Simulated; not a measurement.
# NaYS₂: conductivity and thermopower by direction

NaYS₂ (space group R3̄m, No. 166), a = 3.960 Å and c = 19.867 Å. The plot compares the c axis with directions perpendicular to it, at 300 K. The bands were computed in Quantum ESPRESSO with LDA on 12 × 12 × 12 k-points. Transport follows from them with one relaxation time τ for all states and with bands that stay as they are when carriers are added.

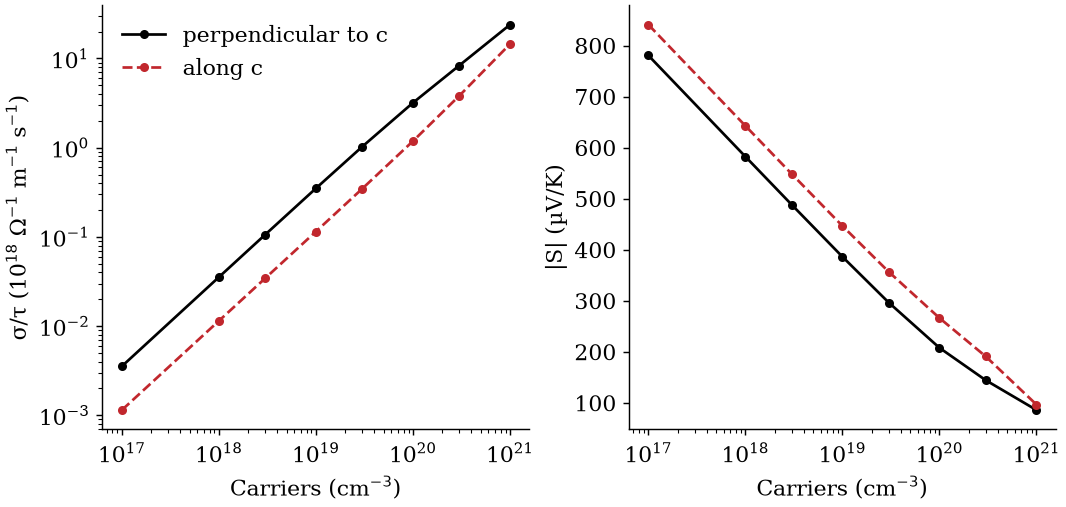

At 10²⁰ holes per cm³ σ/τ is 2.7 times as large perpendicular to c as along it, while |S| differs by 58 µV/K (208 perpendicular to c, 266 along it). The ratio is that of σ/τ; a relaxation time that depends on direction would change it.

Wall times in the study that this comes from, which may hold more runs than are used here (Quantum ESPRESSO's pw.x, LDA, NaYS2, 4 atoms, cutoff 88 Ry), all on 4 MPI ranks of Arm Neoverse V2, shared host:

| run | k-mesh | dense mesh | runs | wall time |
| --- | --- | --- | --- | --- |
| SCF | 6×6×6 | – | 1 | 41 s |
| SCF | 9×9×9 | – | 1 | 2.7 min |
| states at fixed density | 12×12×12 | 12×12×12 | 1 | 3.4 min |
| bands at fixed density | – | – | 2 | 61 s to 1.7 min each |

Each time is that of one step. Some steps read the files of earlier runs, which need not all be listed here.

[This study's Quantum ESPRESSO runs used version 7.5.]
